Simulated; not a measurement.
# Pt: two normal modes frozen in, part 3 of 3

A grid of calculations on Pt (P6_3/mmc, No. 194; 2 atoms in the cell), to see where the energy is lowest and how it rises around there.

DFT PBE, scalar-relativistic, plane waves, PAW. Earlier steps stand in the parts before.

**16. Point (−0.097 Å, −0.193 Å)**

Contents of input.yaml:

```yaml
crystal:
  lattice:
    - [2.7585396153, 0.0, 0.0]
    - [-1.3792698077, 2.3889653842, 0.0]
    - [0.0, 0.0, 4.7813829964]
  atoms:
    - { symbol: Pt, position: [0.5912903332, 0.2525452226, 0.75] }
    - { symbol: Pt, position: [0.4087096668, 0.7474547774, 0.25] }
basis:
  ecutwfc: 420
kpoints:
  mp_grid: { grid: [18, 18, 10] }
hamiltonian:
  xc: pbe
scf:
  occupations: { method: gaussian, width: 0.15 }
output:
  forces: true
  stress: true
  eigenvalues: true
```

Started as:

```sh
dft run input.yaml --threads 1 --pin off --max-ram 2048MiB --backend cpu --events-out ev --progress --plain --runs-dir out
```

The program printed, cut to the lines that bear on the results:

```text
[...]
SCF converged after 6 iterations
Free energy (F): -25045.921117 eV
[...]
E sigma→0 (E₀):  -25045.905474 eV
Entropy (-TS):   -0.031287 eV (-15.643 meV/atom)
Fermi energy:    22.057720 eV
[...]
--- Forces (eV/Å), atoms counted from 1 ---
  atom   1  Pt    -0.24256772     0.28651922     0.00000000
  atom   2  Pt     0.24256772    -0.28651922     0.00000000
[...]
--- Stress (GPa, compression-positive) ---
       -1.013320       0.480063       0.000000
        0.480064       1.437421       0.000000
        0.000000       0.000000       5.239872
  P = ⅓ Tr σ = 1.8880 GPa (18.880 kbar)
--- Band table (eV; the first three rows and the last of 984) ---
  k-point 0: bands = ["-76.2936", "-76.2688", "-30.6502", "-30.4185", "-30.3498", "-30.3072", "-30.3003", "-30.2501", "12.3253", "15.0160", "17.6045", "18.5423", "18.8277", "18.8716", "19.2146", "19.6886", "20.9153", "21.1587", "21.3396", "22.2287", "26.9609", "37.1361"]
[...]
```

It took 26 s on 1 thread of Arm Neoverse V1, shared host; peak memory 0.73 GiB.

On the map this point reads 14 meV.

**17. Point (−0.097 Å, −0.097 Å)**

input.yaml: that of step 16 with these lines changed.

```diff
@@ -6,4 +6,4 @@
   atoms:
-    - { symbol: Pt, position: [0.5912903332, 0.2525452226, 0.75] }
-    - { symbol: Pt, position: [0.4087096668, 0.7474547774, 0.25] }
+    - { symbol: Pt, position: [0.6114873609, 0.292939278, 0.75] }
+    - { symbol: Pt, position: [0.3885126391, 0.707060722, 0.25] }
 basis:
```

Started as:

```sh
dft run input.yaml --threads 1 --pin off --max-ram 2048MiB --backend cpu --events-out ev --progress --plain --runs-dir out
```

The program printed, cut to the lines that bear on the results:

```text
[...]
SCF converged after 6 iterations
Free energy (F): -25045.949978 eV
[...]
E sigma→0 (E₀):  -25045.932661 eV
Entropy (-TS):   -0.034634 eV (-17.317 meV/atom)
Fermi energy:    22.056886 eV
[...]
--- Forces (eV/Å), atoms counted from 1 ---
  atom   1  Pt    -0.16805759     0.01742122     0.00000000
  atom   2  Pt     0.16805759    -0.01742122     0.00000000
[...]
--- Stress (GPa, compression-positive) ---
       -0.128502       0.318385       0.000000
        0.318385       0.700563       0.000000
        0.000000       0.000000       0.873384
  P = ⅓ Tr σ = 0.4818 GPa (4.818 kbar)
--- Band table (eV; the first three rows and the last of 984) ---
  k-point 0: bands = ["-76.2793", "-76.2582", "-30.5936", "-30.4081", "-30.3426", "-30.3114", "-30.3014", "-30.2385", "12.3204", "14.9747", "17.8620", "18.5286", "18.7540", "18.9562", "19.1330", "19.7483", "20.8381", "21.2467", "21.3245", "22.2464", "26.8397", "37.0809"]
[...]
```

It took 24 s on 1 thread of Arm Neoverse V1, shared host; peak memory 0.72 GiB.

That is −15 meV from the zero.

**18. The map**

15 points were computed, 10 more follow by symmetry. Energies in meV, from the relaxed high-symmetry cell:

| amplitude of mode 2 (24i cm⁻¹), largest displacement (Å) ↓, amplitude of mode 1 (24i cm⁻¹), largest displacement (Å) → | −0.193 | −0.097 | 0.000 | 0.097 | 0.193 |
| --- | --- | --- | --- | --- | --- |
| 0.193 | 81 | −4 | −40 | −4 | 81 |
| 0.097 | 54 | 8 | −9 | 8 | 54 |
| 0.000 | 1 | −3 | 0 | −3 | 1 |
| −0.097 | −47 | −15 | 4 | −15 | −47 |
| −0.193 | −41 | 14 | 39 | 14 | −41 |

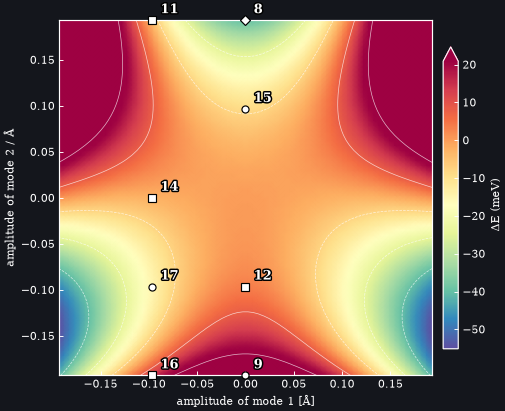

The map; numbers mark the steps of this session that print a point's run. The picture shows a smooth colour map, one colour for all values above the top of the scale.

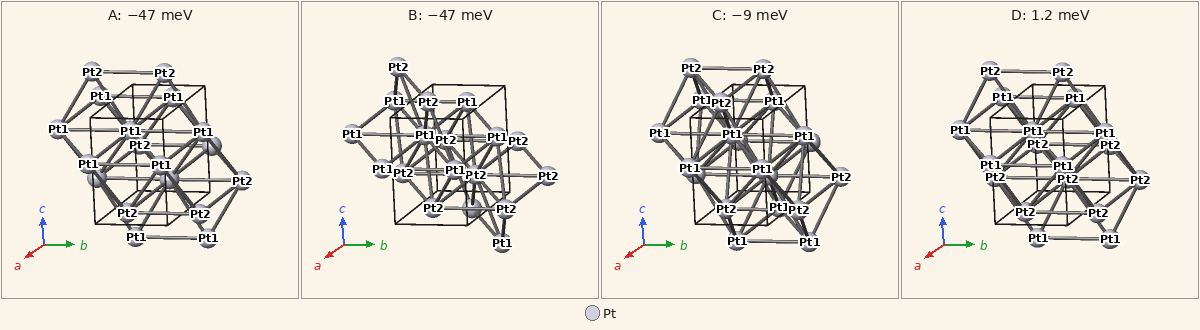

Structures on the grid, at one scale: A at (−0.193 Å, −0.097 Å); B at (0.193 Å, −0.097 Å); C at (0.000 Å, 0.097 Å); D at (−0.193 Å, 0.000 Å).

Geometry at the lowest point:

```xyz
2
Lattice="2.759 0.000 0.000 -1.379 2.389 0.000 0.000 0.000 4.781" Properties=species:S:1:pos:R:3 pbc="T T T"
Pt    1.186    0.700    3.586
Pt    0.193    1.689    1.195
```

On the same grid, pressure (GPa):

| amplitude of mode 2 (24i cm⁻¹), largest displacement (Å) ↓, amplitude of mode 1 (24i cm⁻¹), largest displacement (Å) → | −0.193 | −0.097 | 0.000 | 0.097 | 0.193 |
| --- | --- | --- | --- | --- | --- |
| 0.193 | 4.09 | 1.50 | 0.53 | 1.50 | 4.09 |
| 0.097 | 2.79 | 0.93 | 0.29 | 0.93 | 2.79 |
| 0.000 | 1.36 | 0.40 | 0.11 | 0.40 | 1.36 |
| −0.097 | 0.60 | 0.48 | 0.51 | 0.48 | 0.60 |
| −0.193 | 1.27 | 1.89 | 2.20 | 1.89 | 1.27 |

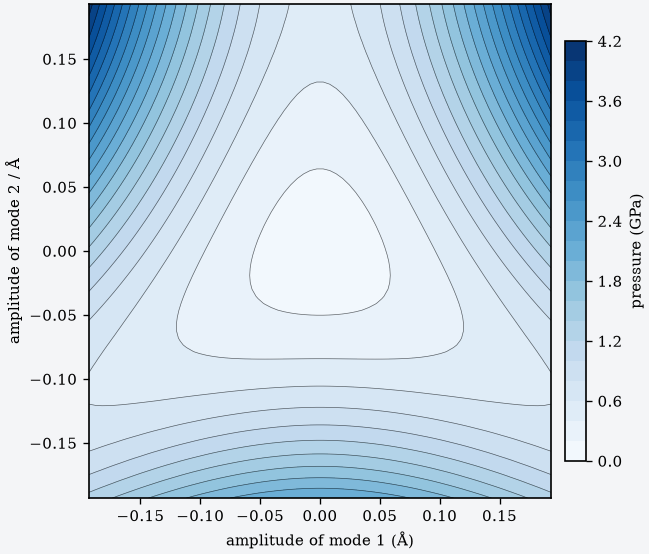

The pressure over the grid. The picture shows filled contours.

On the same grid, largest force on an atom (eV/Å):

| amplitude of mode 2 (24i cm⁻¹), largest displacement (Å) ↓, amplitude of mode 1 (24i cm⁻¹), largest displacement (Å) → | −0.193 | −0.097 | 0.000 | 0.097 | 0.193 |
| --- | --- | --- | --- | --- | --- |
| 0.193 | 0.53 | 0.36 | 0.19 | 0.36 | 0.53 |
| 0.097 | 0.37 | 0.17 | 0.11 | 0.17 | 0.37 |
| 0.000 | 0.31 | 0.10 | 0.00 | 0.10 | 0.31 |
| −0.097 | 0.20 | 0.17 | 0.07 | 0.17 | 0.20 |
| −0.193 | 0.36 | 0.38 | 0.31 | 0.38 | 0.36 |

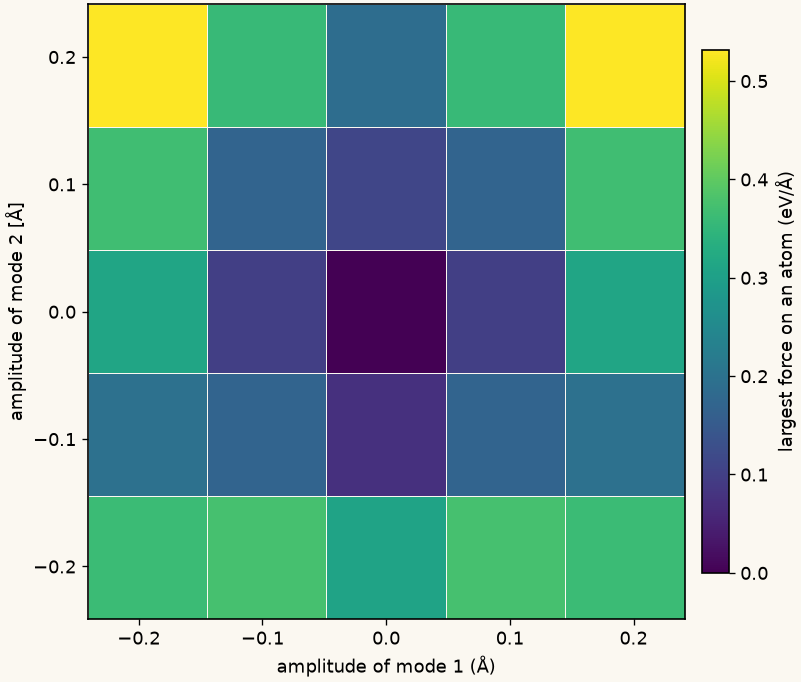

The largest force on an atom over the grid. Drawn: one coloured cell a grid point.

**19. Relaxing from the lowest point**

input.yaml: that of step 17 with these lines changed.

```diff
@@ -6,4 +6,4 @@
   atoms:
-    - { symbol: Pt, position: [0.6114873609, 0.292939278, 0.75] }
-    - { symbol: Pt, position: [0.3885126391, 0.707060722, 0.25] }
+    - { symbol: Pt, position: [0.5765050828, 0.292939278, 0.75] }
+    - { symbol: Pt, position: [0.4234949172, 0.707060722, 0.25] }
 basis:
@@ -20 +20,5 @@
   eigenvalues: true
+relax:
+  adjacent_minimum: "off"
+  f_tol: 0.01
+  max_steps: 50
```

Started as:

```sh
dft run input.yaml --threads 1 --pin off --max-ram 2048MiB --backend cpu --events-out ev --progress --plain --runs-dir out
```

The program printed, cut to the lines that bear on the results:

```text
Warning: output.stress: scf.convergence.dr2_threshold = 1e-7 eV (the SCF's general default) is looser than the 2e-10 eV advised for a printed stress (1e-10 eV for each atom of the cell: 2). What an SCF threshold leaves in a stress goes as its square root, and in the free energy as the [...]
Warning: RAYON_NUM_THREADS=1 ignored (pool sized by the plan → 1); use --threads N
[...]
Pseudopotentials: kind: paw
Pseudopotential: Pt, paw, valence charge 18, recommended cutoff 420 eV (normal), Pt.paw
Functional definition: PBE
[...]
Crystal: 2 atoms, lattice volume = 31.510 Å³
[...]
  atom   2  Pt     0.00588111     0.00238065     0.00000000
[...]
--- Stress (GPa, compression-positive) ---
        1.001801       1.386814       0.000000
        1.386814      -0.599429       0.000000
        0.000000       0.000000       1.781226
  P = ⅓ Tr σ = 0.7279 GPa (7.279 kbar)
--- Band table (eV; the first three rows and the last of 984) ---
[... band rows left out ...]
[...]
--- Relaxed structure (4 steps of the walk, 4 accepted, 0 SCFs on fresh bases) ---
  F+E_penalty+E_count = -25046.02574554 eV   max|allowed force component| = 5.881e-3 eV/Å
  atoms:
    - { symbol: Pt, position: [0.5017982963246737, 0.2508453401792745, 0.75] }
    - { symbol: Pt, position: [0.49820170367532624, 0.7491546598207255, 0.25] }
```

Wall time 1.8 min (1 thread of Arm Neoverse V1, shared host); peak memory 0.76 GiB.

Relaxation path:

| step | energy from step 1 (eV/cell) | largest force component (eV/Å) |
| --- | --- | --- |
| 1 | 0.0000 | 0.1434 |
| 2 | -0.0362 | 0.0973 |
| 3 | -0.0433 | 0.0059 |
| 4 | -0.0433 | 0.0059 |

Step 1 is the start.

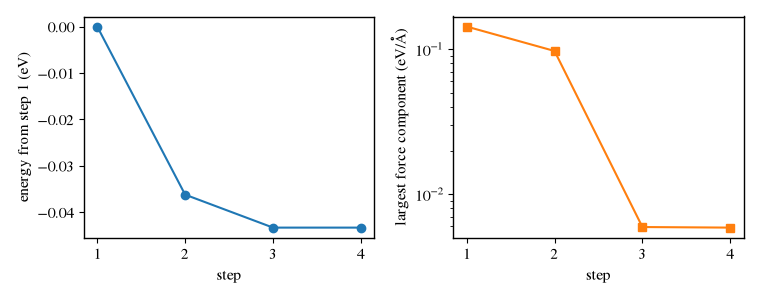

Energy and largest force along the relaxation.

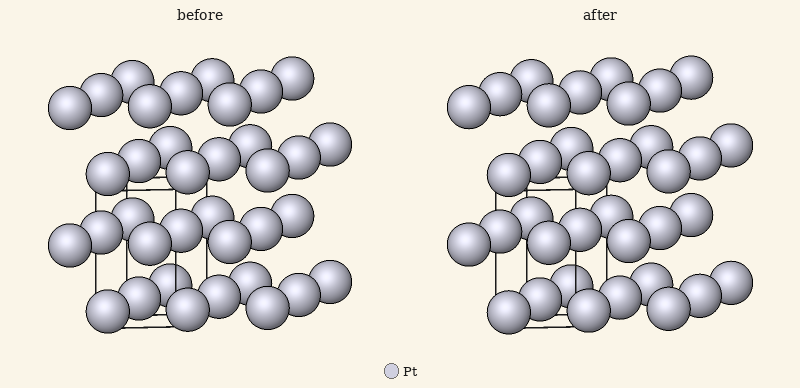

The structure before (left) and after (right) the relaxation, drawn at the same scale.

**20. Changing settings: occupations.method tetrahedron_uncorrected, width left out**

Contents of input.yaml:

```yaml
crystal:
  lattice:
    - [2.7585396153, 0.0, 0.0]
    - [-1.3792698077, 2.3889653842, 0.0]
    - [0.0, 0.0, 4.7813829964]
  atoms:
    - { symbol: Pt, position: [0.5017982963, 0.2508453402, 0.75] }
    - { symbol: Pt, position: [0.4982017037, 0.7491546598, 0.25] }
basis:
  ecutwfc: 420
kpoints:
  mp_grid: { grid: [18, 18, 10] }
hamiltonian:
  xc: pbe
scf:
  occupations: { method: tetrahedron_uncorrected }
output:
  forces: true
  eigenvalues: true
  stress: true
```

Started as:

```sh
dft run input.yaml --threads 1 --pin off --max-ram 2048MiB --backend cpu --events-out ev --progress --plain --runs-dir out
```

The program printed, cut to the lines that bear on the results:

```text
Warning: RAYON_NUM_THREADS=1 ignored (pool sized by the plan → 1); use --threads N
[...]
Pseudopotentials: kind: paw
Pseudopotential: Pt, paw, valence charge 18, recommended cutoff 420 eV (normal), Pt.paw
Functional definition: PBE
[...]
Crystal: 2 atoms, lattice volume = 31.510 Å³
Basis set: ecut = 420 eV, 597 PW (Γ), exchange–correlation on 40×40×64 points (8 copies of the dense FFT grid, shifted against one another)
[...]
Entropy (-TS):   -0.000406 eV (-0.203 meV/atom)
Fermi energy:    22.024811 eV
[...]
--- Forces (eV/Å), atoms counted from 1 ---
  atom   1  Pt    -0.00403387    -0.00152564     0.00000000
  atom   2  Pt     0.00403387     0.00152564     0.00000000
[...]
--- Stress (GPa, compression-positive) ---
        1.423707       1.272746       0.000000
        1.272746      -0.045833       0.000000
        0.000000       0.000000       1.957247
  P = ⅓ Tr σ = 1.1117 GPa (11.117 kbar)
--- Band table (eV; the first three rows and the last of 984) ---
[... band rows left out ...]
[...]
```

Wall time 26 s (1 thread of Arm Neoverse V1, shared host); peak memory 0.73 GiB.

| run | ending | energy change | pressure (GPa) | gap (eV) | force (eV/Å) | cycles | time |
| --- | --- | --- | --- | --- | --- | --- | --- |
| step 19 | converged | 0 | 0.7 | 0.00 | 0.01 | - | 1.8 min |
| variant | converged | +29.5 meV/atom (σ→0) | 1.1 | 0.00 | 0.00 | 6 | 26 s |

Changing the smearing moves the energy by +29.5 meV/atom (σ→0 values), and the pressure goes from 0.7 to 1.1 GPa.

**21. What came out**

This closing draws on all 3 parts. Changes of volume or cell count from the first structure of part 1.

```
                                                                                      quantity                                                                                value
                                                                                  relaxed cell           a = 2.759 Å, b = 2.759 Å, c = 4.781 Å, α = 90.00°, β = 90.00°, γ = 120.00°
                                                                          space group (0.01 Å)                                                                   P6_3/mmc (No. 194)
                                                                                        volume                                                                        15.75 Å³/atom
                                                                                  lowest point                                                        (−0.193 Å, −0.097 Å), −47 meV
                                                                        highest computed point                                        (−0.193 Å, 0.193 Å), 128 meV above the lowest
                                                                                         modes                                                               6 from 24i to 167 cm⁻¹
                                                                                pressure (GPa)  0.11 at (0.000 Å, 0.000 Å) to 4.09 at (−0.193 Å, 0.193 Å); 0.60 at the lowest point
                                                               largest force on an atom (eV/Å)  0.00 at (0.000 Å, 0.000 Å) to 0.53 at (−0.193 Å, 0.193 Å); 0.20 at the lowest point
                                                                           time for all points                                                     6.1 min on 1 thread, shared host
             step 10, run with basis.precision f64, eigensolver.kind davidson (against step 9)                                                                         0.0 meV/atom
                                        step 13, run with xc_grid 2, xc rpbe (against step 12)                                     converged; the pressure goes from 0.5 to 4.6 GPa
step 20, run with occupations.method tetrahedron_uncorrected, width left out (against step 19)                                +29.5 meV/atom; the pressure goes from 0.7 to 1.1 GPa
```

The volume hardly moved (-0.4 %). 2 modes are unstable at this geometry, the strongest at 24i cm⁻¹. The lowest computed point is at (−0.193 Å, −0.097 Å), −47 meV from the relaxed high-symmetry cell. It lies at the edge of the scanned range, so the true minimum may lie outside. Relaxing all atoms from the lowest point lowers the energy by a further 43 meV. The highest computed point, (−0.193 Å, 0.193 Å), lies 128 meV above the lowest. A rigid map gives upper bounds: relaxing the other coordinates can only lower a point. The reference is no minimum along the unstable mode, and wells on the map were not tested along the other modes. The runs treat Pt without spin-orbit coupling.
